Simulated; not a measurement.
**Run report: C3H10InN, molecular dynamics (part 1 of 2)**

System: C3H10InN.
Method: RKS r2SCAN-rvv10/def2-SVP.

The geometry comes from this level: PBE0-D4/def2-TZVP. Figures and captions count atoms from 1; the log counts them from 0 in places.

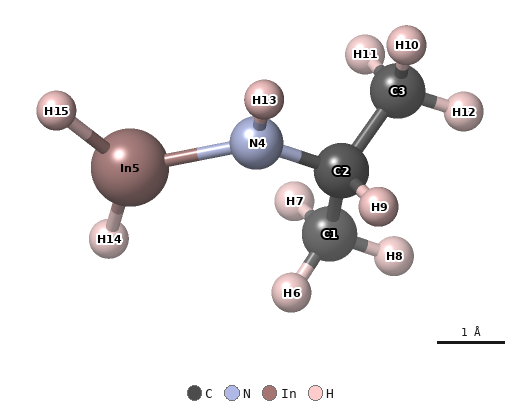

Figure 1. The input geometry (ball-and-stick view, seen at a tilt; atoms are numbered from 1 in the order of the input). Sticks mark near contacts. Bond lengths as drawn: C–C 1.51 to 1.52 Å, C–H 1.09 to 1.10 Å, C–N 1.45 Å, H–In 1.71 to 1.72 Å, H–N 1.01 Å and In–N 2.02 Å.

### Input
```yaml
crystal:
  periodic: [false, false, false]
  atoms:
    - {symbol: C, position_ang: [-0.865409, -0.913851, 0.697125]}
    - {symbol: C, position_ang: [0.365173, -0.031565, 0.651348]}
    - {symbol: C, position_ang: [1.600310, -0.846165, 0.285347]}
    - {symbol: N, position_ang: [0.179786, 1.075821, -0.262477]}
    - {symbol: In, position_ang: [-1.324539, 1.600371, -1.497202]}
    - {symbol: H, position_ang: [-1.751470, -0.347640, 0.994919]}
    - {symbol: H, position_ang: [-1.060659, -1.357101, -0.284890]}
    - {symbol: H, position_ang: [-0.728686, -1.727914, 1.411783]}
    - {symbol: H, position_ang: [0.521633, 0.362659, 1.669285]}
    - {symbol: H, position_ang: [2.490468, -0.212139, 0.253275]}
    - {symbol: H, position_ang: [1.473562, -1.299245, -0.702056]}
    - {symbol: H, position_ang: [1.781464, -1.641678, 1.013872]}
    - {symbol: H, position_ang: [1.006420, 1.654045, -0.312410]}
    - {symbol: H, position_ang: [-2.765970, 0.683347, -1.514457]}
    - {symbol: H, position_ang: [-0.922093, 3.001043, -2.403433]}
basis:
  gaussian: {orbitals: def2-SVP}
hamiltonian: {xc: {name: r2SCAN}, dispersion: rvv10}
md: {timestep: 2 fs, n_steps: 50, ensemble: nvt_langevin, temperature: 700, initial_velocities: maxwell_boltzmann, friction: 0.01, seed: 96}
```

Run on 4 threads of Arm Neoverse V1, 23 GiB of memory available, shared host.

Command:
```bash
dft run in.yaml --threads 4 --pin off --events-out ev --progress --plain --max-ram 11315MiB
```

### Output
```
Functional definition: r2SCAN+rVV10
  name "r2SCAN+rVV10"
  cite "Furness, Kaplan, Ning, Perdew & Sun, J. Phys. Chem. Lett. 11, 8208 (2020) doi:10.1021/acs.jpclett.0c02405"
  cite "Furness, Kaplan, Ning, Perdew & Sun, J. Phys. Chem. Lett. 11, 9248 (2020) doi:10.1021/acs.jpclett.0c03077"
  cite "Vydrov & Van Voorhis, J. Chem. Phys. 133, 244103 (2010) doi:10.1063/1.3521275"
  cite "Sabatini, Gorni & de Gironcoli, Phys. Rev. B 87, 041108(R) (2013) doi:10.1103/PhysRevB.87.041108"
  cite "Ning et al., Phys. Rev. B 106, 075422 (2022) doi:10.1103/PhysRevB.106.075422"
  parent "r2scan"
  parameter k0 = 0.174
  parameter k1 = 0.065
  parameter a1 = 4.9479
  exchange = r2scan_x(k0 = k0, k1 = k1, a1 = a1)
  correlation = r2scan_c + rvv10(11.95, 0.0093)
1542 factors; their error is unknown
mean field evaluation 1: about -9916.7121 eV, gradient 7.5e1 eV
mean field evaluation 2: about -9855.0780 eV, gradient 1.5e2 eV
mean field evaluation 4: about -9930.4241 eV, gradient 9.1e0 eV
mean field evaluation 8: about -9930.6723 eV, gradient 2.1e-1 eV
mean field evaluation 16: about -9930.6109 eV, gradient 2.6e-3 eV
mean field -9930.61087214 eV, -364.9432183414 hartree, gradient 1.2e-5 eV, S^2 0.000000; 0 other end points of the search recorded, 0 dependent functions left out
the calculation of the forces begins
reference -9930.61088818 eV, -364.9432189307 hartree; 28, 28 occupied and 104, 104 virtual orbitals, 1542 factors
md step     0: t =     0.00 fs  T =   653.3 K  F+E_penalty+E_count = -9930.61087214 eV  E_kin = 1.266748 eV  (30 SCF iters)
these checks for a lower state are left out or cut short: starts, cluster_reference, orbital_swaps, neighbouring_geometries, increment
1542 factors; their error is unknown
mean field -9930.09082020 eV, -364.9241067852 hartree, gradient 1.3e-5 eV, S^2 0.000000; 0 other end points of the search recorded, 0 dependent functions left out
the calculation of the forces begins
reference -9930.09083626 eV, -364.9241073754 hartree; 28, 28 occupied and 104, 104 virtual orbitals, 1542 factors
md step     1: t =     2.00 fs  T =   419.9 K  F+E_penalty+E_count = -9930.09082020 eV  E_kin = 0.814186 eV  (29 SCF iters)
[... from here on the SCF iterations and repeated set-up lines of each step are left out, up to the last step ...]
md step     2: t =     4.00 fs  T =   205.7 K  F+E_penalty+E_count = -9929.67105801 eV  E_kin = 0.398780 eV  (30 SCF iters)
md step     3: t =     6.00 fs  T =   269.1 K  F+E_penalty+E_count = -9929.80000248 eV  E_kin = 0.521789 eV  (30 SCF iters)
md step     4: t =     8.00 fs  T =   399.2 K  F+E_penalty+E_count = -9930.05380002 eV  E_kin = 0.773948 eV  (30 SCF iters)
md step     5: t =    10.00 fs  T =   336.4 K  F+E_penalty+E_count = -9929.56791642 eV  E_kin = 0.652199 eV  (30 SCF iters)
md step     6: t =    12.00 fs  T =   654.7 K  F+E_penalty+E_count = -9930.26582026 eV  E_kin = 1.269397 eV  (30 SCF iters)
md step     7: t =    14.00 fs  T =   447.7 K  F+E_penalty+E_count = -9929.64232818 eV  E_kin = 0.868140 eV  (30 SCF iters)
md step     8: t =    16.00 fs  T =   340.6 K  F+E_penalty+E_count = -9929.42732186 eV  E_kin = 0.660428 eV  (30 SCF iters)
md step     9: t =    18.00 fs  T =   504.8 K  F+E_penalty+E_count = -9929.76373286 eV  E_kin = 0.978833 eV  (31 SCF iters)
md step    10: t =    20.00 fs  T =   471.0 K  F+E_penalty+E_count = -9929.95939764 eV  E_kin = 0.913199 eV  (30 SCF iters)
md step    11: t =    22.00 fs  T =   392.6 K  F+E_penalty+E_count = -9928.98669847 eV  E_kin = 0.761136 eV  (31 SCF iters)
md step    12: t =    24.00 fs  T =   912.9 K  F+E_penalty+E_count = -9929.75173721 eV  E_kin = 1.770002 eV  (37 SCF iters)
md step    13: t =    26.00 fs  T =   483.3 K  F+E_penalty+E_count = -9928.85180804 eV  E_kin = 0.937166 eV  (30 SCF iters)
md step    14: t =    28.00 fs  T =   268.3 K  F+E_penalty+E_count = -9928.57618046 eV  E_kin = 0.520195 eV  (31 SCF iters)
md step    15: t =    30.00 fs  T =   433.8 K  F+E_penalty+E_count = -9929.03079947 eV  E_kin = 0.841177 eV  (32 SCF iters)
md step    16: t =    32.00 fs  T =   857.4 K  F+E_penalty+E_count = -9929.98047836 eV  E_kin = 1.662421 eV  (30 SCF iters)
md step    17: t =    34.00 fs  T =   428.9 K  F+E_penalty+E_count = -9928.79569773 eV  E_kin = 0.831613 eV  (37 SCF iters)
md step    18: t =    36.00 fs  T =   846.6 K  F+E_penalty+E_count = -9929.94578889 eV  E_kin = 1.641560 eV  (36 SCF iters)
md step    19: t =    38.00 fs  T =   403.4 K  F+E_penalty+E_count = -9929.07895737 eV  E_kin = 0.782161 eV  (31 SCF iters)
md step    20: t =    40.00 fs  T =   186.0 K  F+E_penalty+E_count = -9928.66834317 eV  E_kin = 0.360731 eV  (32 SCF iters)
md step    21: t =    42.00 fs  T =   403.3 K  F+E_penalty+E_count = -9929.19143775 eV  E_kin = 0.781984 eV  (30 SCF iters)
md step    22: t =    44.00 fs  T =   776.6 K  F+E_penalty+E_count = -9929.96667504 eV  E_kin = 1.505654 eV  (30 SCF iters)
md step    23: t =    46.00 fs  T =   463.9 K  F+E_penalty+E_count = -9929.48878647 eV  E_kin = 0.899502 eV  (37 SCF iters)
md step    24: t =    48.00 fs  T =   529.7 K  F+E_penalty+E_count = -9929.95404424 eV  E_kin = 1.026998 eV  (30 SCF iters)
md step    25: t =    50.00 fs  T =   419.1 K  F+E_penalty+E_count = -9929.57862329 eV  E_kin = 0.812586 eV  (30 SCF iters)
md step    26: t =    52.00 fs  T =   286.9 K  F+E_penalty+E_count = -9929.34872807 eV  E_kin = 0.556255 eV  (31 SCF iters)
md step    27: t =    54.00 fs  T =   433.5 K  F+E_penalty+E_count = -9929.60716579 eV  E_kin = 0.840475 eV  (30 SCF iters)
md step    28: t =    56.00 fs  T =   652.7 K  F+E_penalty+E_count = -9930.14710512 eV  E_kin = 1.265508 eV  (30 SCF iters)
md step    29: t =    58.00 fs  T =   510.8 K  F+E_penalty+E_count = -9929.41933028 eV  E_kin = 0.990448 eV  (30 SCF iters)
md step    30: t =    60.00 fs  T =   746.3 K  F+E_penalty+E_count = -9930.02767537 eV  E_kin = 1.446935 eV  (30 SCF iters)
md step    31: t =    62.00 fs  T =   566.1 K  F+E_penalty+E_count = -9929.49469863 eV  E_kin = 1.097530 eV  (30 SCF iters)
md step    32: t =    64.00 fs  T =   296.1 K  F+E_penalty+E_count = -9929.02674884 eV  E_kin = 0.574118 eV  (30 SCF iters)
md step    33: t =    66.00 fs  T =   558.8 K  F+E_penalty+E_count = -9929.44492712 eV  E_kin = 1.083385 eV  (31 SCF iters)
md step    34: t =    68.00 fs  T =   669.6 K  F+E_penalty+E_count = -9929.74599621 eV  E_kin = 1.298210 eV  (30 SCF iters)
md step    35: t =    70.00 fs  T =   518.8 K  F+E_penalty+E_count = -9928.77344198 eV  E_kin = 1.005978 eV  (30 SCF iters)
md step    36: t =    72.00 fs  T =  1128.4 K  F+E_penalty+E_count = -9929.77959785 eV  E_kin = 2.187938 eV  (37 SCF iters)
md step    37: t =    74.00 fs  T =   565.6 K  F+E_penalty+E_count = -9928.67932477 eV  E_kin = 1.096705 eV  (31 SCF iters)
md step    38: t =    76.00 fs  T =   330.6 K  F+E_penalty+E_count = -9928.30181331 eV  E_kin = 0.641073 eV  (31 SCF iters)
md step    39: t =    78.00 fs  T =   564.5 K  F+E_penalty+E_count = -9928.72510111 eV  E_kin = 1.094561 eV  (32 SCF iters)
md step    40: t =    80.00 fs  T =   909.4 K  F+E_penalty+E_count = -9929.56305819 eV  E_kin = 1.763299 eV  (30 SCF iters)
md step    41: t =    82.00 fs  T =   830.7 K  F+E_penalty+E_count = -9929.63408371 eV  E_kin = 1.610674 eV  (37 SCF iters)
md step    42: t =    84.00 fs  T =   769.7 K  F+E_penalty+E_count = -9929.23368993 eV  E_kin = 1.492421 eV  (30 SCF iters)
md step    43: t =    86.00 fs  T =   945.1 K  F+E_penalty+E_count = -9929.41183948 eV  E_kin = 1.832420 eV  (37 SCF iters)
md step    44: t =    88.00 fs  T =   450.1 K  F+E_penalty+E_count = -9928.48648426 eV  E_kin = 0.872619 eV  (30 SCF iters)
md step    45: t =    90.00 fs  T =   404.3 K  F+E_penalty+E_count = -9928.30314675 eV  E_kin = 0.783966 eV  (31 SCF iters)
md step    46: t =    92.00 fs  T =   735.1 K  F+E_penalty+E_count = -9928.93040287 eV  E_kin = 1.425312 eV  (32 SCF iters)
md step    47: t =    94.00 fs  T =  1205.7 K  F+E_penalty+E_count = -9929.88289265 eV  E_kin = 2.337675 eV  (30 SCF iters)
md step    48: t =    96.00 fs  T =   885.4 K  F+E_penalty+E_count = -9929.40368666 eV  E_kin = 1.716696 eV  (37 SCF iters)
md step    49: t =    98.00 fs  T =   734.9 K  F+E_penalty+E_count = -9929.41299316 eV  E_kin = 1.424842 eV  (30 SCF iters)
these checks for a lower state are left out or cut short: starts, cluster_reference, orbital_swaps, neighbouring_geometries, increment
1542 factors; their error is unknown
mean field -9928.93734082 eV, -364.8817171998 hartree, gradient 1.4e-5 eV, S^2 0.000000; 0 other end points of the search recorded, 0 dependent functions left out
the calculation of the forces begins
reference -9928.93735701 eV, -364.8817177947 hartree; 28, 28 occupied and 104, 104 virtual orbitals, 1542 factors
1542 factors; their error is unknown
mean field -9928.93734082 eV, -364.8817171998 hartree, gradient 2.8e-5 eV, S^2 0.000000; 1 other end points of the search recorded, 0 dependent functions left out
the calculation of the forces begins
reference -9928.93735701 eV, -364.8817177947 hartree; 28, 28 occupied and 104, 104 virtual orbitals, 1542 factors
md step    50: t =   100.00 fs  T =   537.7 K  F+E_penalty+E_count = -9928.93734082 eV  E_kin = 1.042558 eV  (31 SCF iters)
```

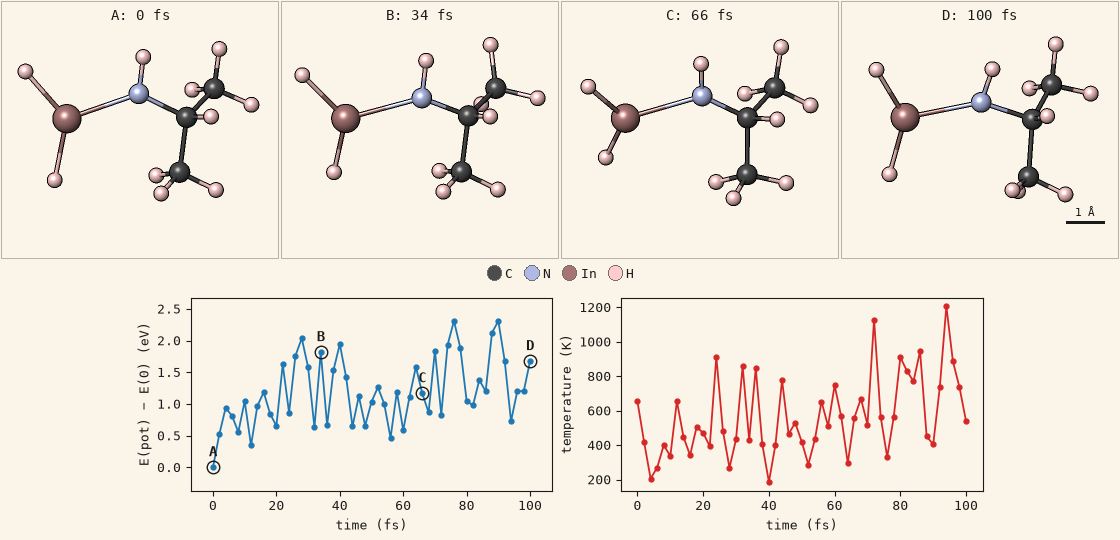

Figure 2. Frames of the molecular dynamics (ball-and-stick, seen at a tilt) above the curves, on which the letters mark them. The trajectory kept here has 51 frames over 100 fs. The temperature starts at 653 K, ranges from 186 to 1206 K and averages 641 K over the second half. The potential energy ends 1.674 eV above its first value. After an unweighted best fit of the last frame on the first, the root-mean-square displacement is 0.33 Å, and H7 has moved furthest (0.60 Å).

Time and hardware: the run behind this (15 atoms in its input) took 5.2 min on 4 threads of Arm Neoverse V1. The machine was shared, so the time is rough. The program was a development build.
